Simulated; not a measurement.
Consider Hf$_{3}$Co.

```
Hf Co
1.0
     5.32321    0.00000    0.00000
     0.00000    5.32321    0.00000
     0.00000    0.00000    5.32321
Hf Co
6 2
Direct
  0.50000 0.25000 0.00000
  0.50000 0.75000 0.00000
  0.25000 0.00000 0.50000
  0.75000 0.00000 0.50000
  0.00000 0.50000 0.25000
  0.00000 0.50000 0.75000
  0.50000 0.50000 0.50000
  0.00000 0.00000 0.00000
```

Space group Pm-3n; a structure generated by program, which may or may not match a known phase; computed without spin polarisation.

Level of theory: DFT PBE, scalar-relativistic, plane waves, PAW.

### Predict the valence pseudo-density and electron localisation function between the atoms.

Hf–Hf (2.66 Å): the density is about 0.36 e/Å³ at the midpoint; the ELF is about 0.20 at the midpoint: no localised pair shows between them.
Hf–Co (2.98 Å): the density is about 0.22 e/Å³ at the midpoint; the ELF is about 0.30 at the midpoint: no shared electron pair shows on this line.

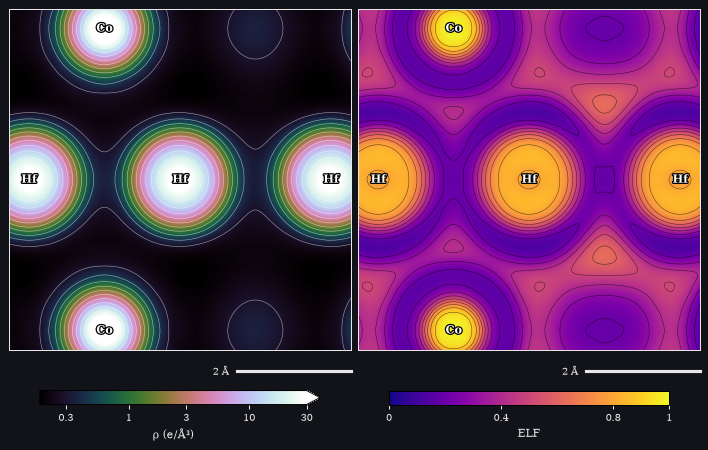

Computed valence pseudo-density and electron localisation function on the (010) plane of the conventional cell, in this order. 

Core electrons are frozen (PAW), and the valence fields are smoothed inside the atomic spheres.

Timing: the PBE cell relaxation behind this (8 atoms in its input) needed 3 min on one thread of Intel Xeon at 2.8 GHz (Skylake/Cascade Lake), with a peak memory of 0.8 GiB. Command: `dft run input.yaml --threads 1 --pin off --max-ram 2560MiB --backend cpu --events-out ev --progress --plain --runs-dir out`. The host was shared, so the time is rough. The program was a development build.
